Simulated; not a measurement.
## Geometry relaxation of LuZnPb

- system: LuZnPb (C2/m, 6 atoms in the cell)
- method: DFT r2SCAN, scalar-relativistic, plane waves, PAW, no spin polarisation

The structure derives from a Materials Project entry. It belongs to a series of runs on one base structure; here: Eu -> Lu on all its sites, cell and atoms relaxed.

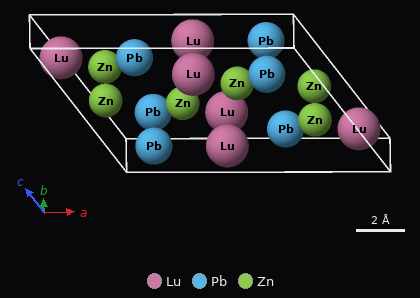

Figure 1. The input geometry (spheres-only view of the cell 2 times as large as that of the calculation, set on its symmetry axes, seen at an oblique angle). An atom can appear more than once, as a periodic image.

**Input file**
```yaml
crystal:
  lattice:
    - [5.5819699192, -2.191228869, 0.4438784817]
    - [5.5819699192, 2.191228869, 0.4438784817]
    - [-4.5265643749, 0.0, 5.2247540021]
  atoms:
    - { symbol: Lu, position: [0.541237538, 0.541237538, 0.7886980791] }
    - { symbol: Lu, position: [0.458762462, 0.458762462, 0.2113019209] }
    - { symbol: Pb, position: [0.8194505803, 0.8194505803, 0.7886270131] }
    - { symbol: Pb, position: [0.1805494197, 0.1805494197, 0.2113729869] }
    - { symbol: Zn, position: [0.1326336739, 0.1326336739, 0.579686971] }
    - { symbol: Zn, position: [0.8673663261, 0.8673663261, 0.420313029] }
basis:
  ecutwfc: 500
kpoints:
  mp_grid: { grid: [8, 8, 6] }
hamiltonian:
  xc: r2scan
scf:
  occupations: { method: gaussian, width: 0.05 }
output:
  forces: true
  stress: true
  eigenvalues: true
relax:
  adjacent_minimum: "off"
  f_tol: 0.01
  max_steps: 50
  cell: { stress_tol: 0.1 }
```

Hardware: 8 threads of Arm Neoverse V2, 24 GiB of memory available, shared host.

Run as:
```bash
dft run input.yaml --threads 8 --pin off --max-ram 14336MiB --backend cpu --events-out ev --progress --plain --runs-dir out
```

**Log**
```
Engine: dft, aarch64-unknown-linux-gnu
Pseudopotentials: kind: paw
Pseudopotential: Lu, paw, valence charge 25, recommended cutoff 500 eV (meta_gga), Lu.paw
Pseudopotential: Pb, paw, valence charge 14, recommended cutoff 500 eV (meta_gga), Pb.paw
Pseudopotential: Zn, paw, valence charge 12, recommended cutoff 500 eV (meta_gga), Zn.paw
Functional definition: r2SCAN
  parameter k0 = 0.174
  parameter k1 = 0.065
  parameter a1 = 4.9479
  exchange = r2scan_x(k0 = k0, k1 = k1, a1 = a1)
  correlation = r2scan_c
Crystal: 6 atoms, lattice volume = 136.617 Å³
Basis set: ecut = 500 eV, 3447 PW (Γ), exchange–correlation on 180×180×216 points (64 copies of the dense FFT grid, shifted against one another)
Bands: 62, of which v1, the nominal top of the filled ones, is band 51 counted from 1 (50 counted from 0)
Symmetry: 4 space group operations
Space group: C2/m (ITA 12), of the structure as read, at distance tolerance 5.2e-5 Å
k-points: 114 of 384
Non-local potential: Lu, projectors of the file, l = 0: 3, l = 1: 2, l = 2: 2, l = 3: 3
Non-local potential: Pb, projectors of the file, l = 0: 2, l = 1: 2, l = 2: 2, l = 3: 2
Non-local potential: Zn, projectors of the file, l = 0: 2, l = 1: 2, l = 2: 3, l = 3: 1
PAW form: soft (Blöchl's): semilocal exchange-correlation on the pseudo side does not see the compensation charge
PAW frozen core: Lu, regenerated for the run's functional (the file was generated under x = pbe(κ = 0.804, μ = 0.2195149727645171), c = pbe(β = 0.06672455060314922))
PAW frozen core: Pb, regenerated for the run's functional (the file was generated under x = pbe(κ = 0.804, μ = 0.2195149727645171), c = pbe(β = 0.06672455060314922))
PAW frozen core: Zn, regenerated for the run's functional (the file was generated under x = pbe(κ = 0.804, μ = 0.2195149727645171), c = pbe(β = 0.06672455060314922))
PAW one-centre angular grid: Lu, 974 points (default); XC on 160 Gauss nodes
PAW one-centre angular grid: Pb, 590 points (default); XC on 160 Gauss nodes
PAW one-centre angular grid: Zn, 590 points (default); XC on 261 of its mesh's 2673 points in the sphere
Initial density: superposition of atomic densities (neutral atoms: chi_scale 0, normalization atom), corrected by the library's trained network
Initial wavefunctions: pseudopotential atomic-orbital guess
Functional: x = r2scan, c = r2scan; τ floored in thin density (d = 2e-4 eV/Å³)
SCF iter   1: F=—  HF=-59982.523692 eV  |F-HF|=—  |Δ(HF+E_count)|=         —  Δρ=1.30e-2  dr2=1.51e-1  dr2_τ=4.07e-2  ethr=1.77e-3  ⟨swp⟩=6.2  Hψ=27759  notcnv=0  defer=36
preconditioner: auto → Kerker (q_TF=auto, 2.599 Å⁻¹)  [metal: Δε(μ)=0.002 eV  Ē_g=14.254 eV  σ=0.050 eV  W_gap=0.02  n_scr=44 (ndim 8)  ℏωp=31.4 eV  f_vac=0.000  D(μ)=2.25/eV (n_scr^D=14)]
SCF iter   2: F=—  HF=-59982.527272 eV  |F-HF|=—  |Δ(HF+E_count)|=   3.58e-3  Δρ=5.40e-3  dr2=4.16e-2  dr2_τ=5.79e-3  ethr=1.48e-4  ⟨swp⟩=4.0  Hψ=19886  notcnv=0  defer=473
SCF iter   3: F=—  HF=-59982.509240 eV  |F-HF|=—  |Δ(HF+E_count)|=   1.80e-2  Δρ=3.64e-3  dr2=2.21e-2  dr2_τ=4.40e-4  ethr=4.08e-5  ⟨swp⟩=2.5  Hψ=13317  notcnv=0  defer=473
SCF iter   4: F=—  HF=-59982.508679 eV  |F-HF|=—  |Δ(HF+E_count)|=   5.61e-4  Δρ=1.91e-3  dr2=6.16e-3  dr2_τ=1.66e-4  ethr=2.16e-5  ⟨swp⟩=2.4  Hψ=14540  notcnv=0  defer=453
SCF iter   5: F=—  HF=-59982.506828 eV  |F-HF|=—  |Δ(HF+E_count)|=   1.85e-3  Δρ=7.88e-4  dr2=8.88e-4  dr2_τ=1.55e-5  ethr=6.04e-6  ⟨swp⟩=2.0  Hψ=10475  notcnv=0  defer=453
SCF iter   6: F=—  HF=-59982.507013 eV  |F-HF|=—  |Δ(HF+E_count)|=   1.84e-4  Δρ=2.76e-4  dr2=1.65e-4  dr2_τ=3.47e-6  ethr=8.71e-7  ⟨swp⟩=2.0  Hψ=12435  notcnv=0  defer=453
SCF iter   7: F=—  HF=-59982.507041 eV  |F-HF|=—  |Δ(HF+E_count)|=   2.83e-5  Δρ=7.53e-5  dr2=1.05e-5  dr2_τ=8.14e-7  ethr=1.62e-7  ⟨swp⟩=2.0  Hψ=10374  notcnv=0  defer=453
SCF iter   8: F=—  HF=-59982.507025 eV  |F-HF|=—  |Δ(HF+E_count)|=   1.58e-5  Δρ=2.69e-5  dr2=2.11e-6  dr2_τ=2.38e-8  ethr=1.03e-8  ⟨swp⟩=2.0  Hψ=12427  notcnv=0  defer=453
SCF iter   9: F=—  HF=-59982.507026 eV  |F-HF|=—  |Δ(HF+E_count)|=   4.88e-7  Δρ=1.01e-5  dr2=3.58e-7  dr2_τ=6.87e-9  ethr=2.07e-9  ⟨swp⟩=2.0  Hψ=10371  notcnv=0  defer=453
SCF iter  10: F=-59982.507026 eV  HF=-59982.507026 eV  |F-HF|=1.40e-9  |Δ(HF+E_count)|=   1.02e-7  Δρ=4.63e-6  dr2=2.54e-8  dr2_τ=3.44e-10  ethr=9.80e-11  ⟨swp⟩=11.7  Hψ=42612  notcnv=0
SCF 1 converged in 10 iterations: F = -59982.507026 eV  dr2 = 2.54e-8
  greatest PAW one-centre occupation: 0.996 electrons in one spin orbital (limit 2), on the Lu atom at site 1 (counted from 0), in its partial waves of l = 0
relax step   1: F+E_penalty+E_count = -59982.50702592 eV  Δ(F+E_penalty+E_count) = +0.000e0 eV  max|allowed force component| = 4.924e-3 eV/Å  Δτ_max = 0.0000 Å  P = +0.001 GPa  Ω = 136.617 Å³  (10 SCF iters, dr2 threshold 1.00e-7 eV, accepted)
Initial density: handed on by an earlier stage of this run
Initial wavefunctions: pseudopotential atomic-orbital guess (no wavefunctions were taken with the density)
iter 1 solved again at ethr=1.04e-7 eV; its pass at ethr=3.10e-3 eV (dr2=1.06e-4 eV) is discarded
SCF iter   1: F=—  HF=-59982.507047 eV  |F-HF|=—  |Δ(HF+E_count)|=         —  Δρ=4.41e-6  dr2=2.44e-8  dr2_τ=3.73e-10  ethr=1.04e-7  ⟨swp⟩=4.0  Hψ=52911  notcnv=0
eigensolver tolerance schedule: the retry pair's looser diagonalisation over-reported the residual by 4354.77 of it (diagonalisation noise at 0.17 of the residual, at the tolerance the schedule requests for it); recorded, not acted on — ethr = c·dr2/N_el stays at c = 1.0e-1
preconditioner: auto → Kerker (q_TF=auto, 2.599 Å⁻¹)  [metal: Δε(μ)=0.012 eV  Ē_g=14.015 eV  σ=0.050 eV  W_gap=0.14  n_scr=44 (ndim 8)  ℏωp=31.4 eV  f_vac=0.000  D(μ)=2.27/eV (n_scr^D=14)]
SCF iter   2: F=—  HF=-59982.507026 eV  |F-HF|=—  |Δ(HF+E_count)|=   2.12e-5  Δρ=3.43e-6  dr2=1.79e-8  dr2_τ=4.92e-10  ethr=2.39e-11  ⟨swp⟩=3.2  Hψ=18692  notcnv=0
SCF iter   3: F=—  HF=-59982.507026 eV  |F-HF|=—  |Δ(HF+E_count)|=   2.86e-9  Δρ=1.75e-6  dr2=8.31e-9  dr2_τ=7.66e-11  ethr=1.76e-11  ⟨swp⟩=2.8  Hψ=13152  notcnv=0
SCF iter   4: F=—  HF=-59982.507026 eV  |F-HF|=—  |Δ(HF+E_count)|=   2.20e-9  Δρ=7.85e-7  dr2=1.54e-9  dr2_τ=4.69e-11  ethr=8.14e-12  ⟨swp⟩=2.0  Hψ=12674  notcnv=0
SCF iter   5: F=—  HF=-59982.507026 eV  |F-HF|=—  |Δ(HF+E_count)|=  3.93e-10  Δρ=3.83e-7  dr2=4.32e-10  dr2_τ=1.34e-11  ethr=1.51e-12  ⟨swp⟩=2.0  Hψ=12885  notcnv=0
SCF iter   6: F=-59982.507026 eV  HF=-59982.507026 eV  |F-HF|=2.26e-10  |Δ(HF+E_count)|=  1.89e-10  Δρ=3.34e-7  dr2=1.33e-10  dr2_τ=2.36e-12  ethr=1.00e-12  ⟨swp⟩=5.9  Hψ=32868  notcnv=0
SCF 2 converged in 6 iterations: F = -59982.507026 eV  dr2 = 1.33e-10
relax step   2: F+E_penalty+E_count = -59982.50702593 eV  Δ(F+E_penalty+E_count) = -1.124e-8 eV  max|allowed force component| = 4.975e-3 eV/Å  Δτ_max = 0.0000 Å  P = +0.001 GPa  Ω = 136.617 Å³  stress off target by 1.18e-2 GPa  SCF on the basis re-selected at this cell (its energy is not comparable with the rows above)  (6 SCF iters)
```

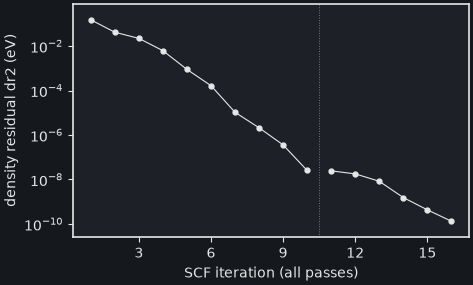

Figure 2. Convergence of the self-consistent field: density residual dr2 against the SCF iteration. The dotted lines part the SCF passes of the relaxation: geometry steps, rejected trials and re-solves on a re-selected basis. The passes take 10 and 6 iterations.

```
basis re-selected at this cell: Δ(F+E_penalty+E_count) = -1.124e-8 eV, ΔP = +0.000 GPa vs the last step (what re-selecting the basis moved, of the pressure what is left beyond the Pulay correction that the steps carried, after the strain that the cell walked since its last selection, with what the two solves' SCF thresholds leave and, on support functions, any second-order correction that the steps lacked; it is no measure of the basis error at this ecutwfc). This SCF's stress stands 1.18e-2 GPa from its target on what of the cell is left free (relax.cell.stress_tol is 1.00e-1 GPa) and its largest allowed force component is 4.98e-3 eV/Å (relax.f_tol is 1.00e-2 eV/Å): within both
SCF converged after 6 iterations
Free energy (F): -59982.507026 eV
Harris-Foulkes:  -59982.507026 eV  (|F-HF|=2.26e-10)
Internal energy: -59982.504194 eV  (E = F + TS)
E sigma→0 (E₀):  -59982.505610 eV
Entropy (-TS):   -0.002831 eV (-0.472 meV/atom)
Fermi energy:    13.422691 eV
--- Per-component energies (eV) ---
  E_band       = 54.594906
  E_kinetic    = 1683.859076
  E_local      = -18831.644677  (includes V_loc(G=0)·N_el)
  E_nonlocal   = 3066.181259
  E_hartree    = 7920.532435
  E_xc         = -1093.587757
  E_vxc        = -984.009184  (∫ρ·V_xc dr)
  E_paw        = -39334.123350  (= ΣΔE_a)
  E_vpaw       = -780.817055  (= ΣTr[D̂ρ^β])
  E_aug_tail   = -0.000036  (compensation charges beyond the density's cutoff)
  E_vtau       = 59.961348  (kinetic-family band-sum trace: ∫τ·v_τ [+ j·A + Jᵃ·Aᵃ] dr)
  E_ewald      = -13396.641958
  E_core_change = 2.920813  (= ΣΔE_core)
  E_smearing   = -0.002831  (= −TS)
  E_closure    = 0.000000  (closes the sum)
  Σ components = -59982.507026   (vs F -59982.507026, Δ=0.00e0)
--- Forces (eV/Å), atoms counted from 1 ---
  atom   1  Lu     0.00497519     0.00000000    -0.00387737
  atom   2  Lu    -0.00497519     0.00000000     0.00387737
  atom   3  Pb    -0.00084501     0.00000000    -0.00292459
  atom   4  Pb     0.00084501     0.00000000     0.00292459
  atom   5  Zn     0.00121557     0.00000000     0.00276769
  atom   6  Zn    -0.00121557     0.00000000    -0.00276769
  max |Σ_I F_I| component: 0.00e0 eV/Å
--- Stress (GPa, compression-positive) ---
       -0.007950       0.000000       0.006035
        0.000000       0.000509       0.000000
        0.006035       0.000000       0.009912
  P = ⅓ Tr σ = 0.0008 GPa (0.008 kbar)
--- Band table (eV; the first three rows and the last of 114) ---
  k-point 0: bands = ["-45.0687", "-45.0607", "-15.1599", "-15.1457", "-15.1427", "-15.1072", "-15.0880", "-14.9485", "-4.0762", "-4.0401", "-4.0095", "-3.9802", "-3.9678", "-3.9494", "-3.9302", "-3.9263", "-3.8897", "-3.8477", "1.9837", "4.3657", "5.2903", "5.4279", "5.5060", "5.5663", "5.6267", "5.6804", "5.7928", "5.8284", "5.8533", "6.1108", "7.7275", "7.7730", "7.7806", "7.7840", "7.7909", "7.7931", "7.7951", "7.7955", "7.7974", "7.7994", "7.8011", "7.8062", "7.8245", "7.8289", "8.7008", "10.1312", "10.3346", "11.0440", "11.8028", "11.8734", "11.9398", "13.4312", "15.2128", "15.3296", "16.4188", "16.6657", "16.8476", "17.2201", "17.3021", "17.6380", "17.7272", "17.9482"]
  k-point 1: bands = ["-45.0682", "-45.0613", "-15.1618", "-15.1433", "-15.1309", "-15.1060", "-15.0892", "-14.9617", "-4.0808", "-4.0455", "-4.0112", "-3.9729", "-3.9711", "-3.9462", "-3.9307", "-3.9233", "-3.8917", "-3.8447", "2.1234", "4.2231", "5.2908", "5.4257", "5.4897", "5.5763", "5.6265", "5.6787", "5.7918", "5.8213", "5.8456", "5.9926", "7.7268", "7.7709", "7.7792", "7.7839", "7.7884", "7.7904", "7.7916", "7.7938", "7.8028", "7.8029", "7.8043", "7.8048", "7.8216", "7.8277", "8.4573", "9.9313", "10.5822", "11.3591", "11.7638", "12.2686", "12.5986", "13.4056", "14.7172", "14.9883", "15.9166", "16.4691", "16.9514", "17.0259", "17.1151", "17.8518", "18.0655", "18.1351"]
  k-point 2: bands = ["-45.0667", "-45.0627", "-15.1641", "-15.1421", "-15.1028", "-15.0959", "-15.0922", "-14.9977", "-4.0870", "-4.0542", "-4.0198", "-3.9758", "-3.9598", "-3.9415", "-3.9310", "-3.9135", "-3.8973", "-3.8405", "2.5237", "3.7674", "5.2924", "5.4214", "5.4676", "5.5943", "5.6260", "5.6752", "5.7505", "5.7899", "5.8380", "5.8662", "7.7325", "7.7680", "7.7749", "7.7839", "7.7868", "7.7882", "7.7888", "7.7930", "7.7974", "7.8032", "7.8098", "7.8109", "7.8191", "7.8234", "8.1993", "9.5496", "11.0018", "11.8051", "12.6608", "12.7483", "13.1049", "13.8417", "13.9423", "14.4246", "15.4908", "16.2918", "16.4033", "16.8100", "17.2373", "17.3350", "17.9354", "18.0264"]
  k-point 113: bands = ["-45.0650", "-45.0644", "-15.1585", "-15.1537", "-15.0990", "-15.0954", "-15.0538", "-15.0394", "-4.0709", "-4.0464", "-3.9961", "-3.9780", "-3.9681", "-3.9515", "-3.9262", "-3.9234", "-3.9019", "-3.8551", "2.6653", "3.9413", "5.2700", "5.4007", "5.4153", "5.6120", "5.6557", "5.6557", "5.6863", "5.8422", "5.9300", "5.9524", "7.3600", "7.7676", "7.7814", "7.7828", "7.7832", "7.7869", "7.7891", "7.7909", "7.7923", "7.8013", "7.8139", "7.8174", "7.8176", "7.8195", "7.9100", "8.9777", "11.2488", "11.8333", "12.2222", "12.8357", "13.3058", "13.7753", "14.7743", "15.4851", "15.8564", "15.8906", "15.9481", "16.8698", "17.3118", "17.3393", "17.7135", "17.8754"]
--- Relaxed structure (1 steps of the walk, 1 accepted, 1 SCFs on fresh bases) ---
  F+E_penalty+E_count = -59982.50702593 eV   max|allowed force component| = 4.975e-3 eV/Å   (the final SCF, on the basis selected at the relaxed cell)
  cell:  # Å, volume = 136.6173 Å³
    - [5.5819699192, -2.191228869, 0.4438784817]
    - [5.5819699192, 2.191228869, 0.4438784817]
    - [-4.5265643749, 0.0, 5.2247540021]
  atoms:
    - { symbol: Lu, position: [0.541237538, 0.541237538, 0.7886980791] }
    - { symbol: Lu, position: [0.4587624619999999, 0.4587624619999999, 0.21130192090000002] }
    - { symbol: Pb, position: [0.8194505803, 0.8194505803, 0.7886270131] }
    - { symbol: Pb, position: [0.18054941969999996, 0.18054941969999996, 0.21137298689999998] }
    - { symbol: Zn, position: [0.13263367389999997, 0.13263367389999997, 0.579686971] }
    - { symbol: Zn, position: [0.8673663260999999, 0.8673663260999999, 0.42031302899999995] }
```

**Trajectory as extended XYZ (Å, eV, eV/Å), 2 frames, from step=1 to step=2**
```
6
Lattice="5.5820 -2.1912 0.4439 5.5820 2.1912 0.4439 -4.5266 0.0000 5.2248" Properties=species:S:1:pos:R:3:forces:R:3 step=1 energy=-59982.50703 pressure_GPa=0.00
Lu    2.4723    0.0000    4.6012    0.0049   0.0000  -0.0039
Lu    4.1651    0.0000    1.5113   -0.0049   0.0000   0.0039
Pb    5.5785    0.0000    4.8479   -0.0009   0.0000  -0.0029
Pb    1.0588    0.0000    1.2647    0.0009   0.0000   0.0029
Zn   -1.1433    0.0000    3.1465    0.0012   0.0000   0.0028
Zn    7.7807    0.0000    2.9660   -0.0012   0.0000  -0.0028
6
Lattice="5.5820 -2.1912 0.4439 5.5820 2.1912 0.4439 -4.5266 0.0000 5.2248" Properties=species:S:1:pos:R:3:forces:R:3 step=2 energy=-59982.50703 pressure_GPa=0.00
Lu    2.4723    0.0000    4.6012    0.0050   0.0000  -0.0039
Lu    4.1651    0.0000    1.5113   -0.0050   0.0000   0.0039
Pb    5.5785    0.0000    4.8479   -0.0008   0.0000  -0.0029
Pb    1.0588    0.0000    1.2647    0.0008   0.0000   0.0029
Zn   -1.1433    0.0000    3.1465    0.0012   0.0000   0.0028
Zn    7.7807    0.0000    2.9660   -0.0012   0.0000  -0.0028
```

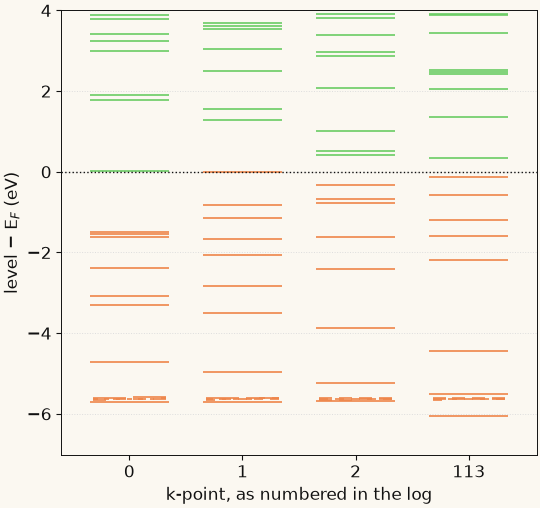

Figure 3. Kohn–Sham levels near the Fermi level (dotted) at the few k-points that the log prints; levels within 0.02 eV of each other stand side by side. The system is metallic on the full mesh.

**Key numbers**

| quantity | value |
| --- | --- |
| outcome | converged |
| space group (tolerance 0.01 Å) | C2/m (12) |
| electrons treated | 102 |
| free energy | −59982.5070 eV |
| Fermi energy | 13.423 eV |
| gap on the k-point mesh | none (metallic) |
| pressure | 0.00 GPa |
| final volume | 136.62 Å³ |
| largest force (length of the vector) at the end | 0.006 eV/Å |
| final cell | a = 6.013 Å, b = 6.013 Å, c = 6.913 Å, α = 123.51°, β = 123.51°, γ = 42.74° |
| wall time | 38 s (CPU time 5 min) |
| peak memory | 1.8 GiB |

**Notes**

Spin–orbit coupling is left out, which matters for Pb.
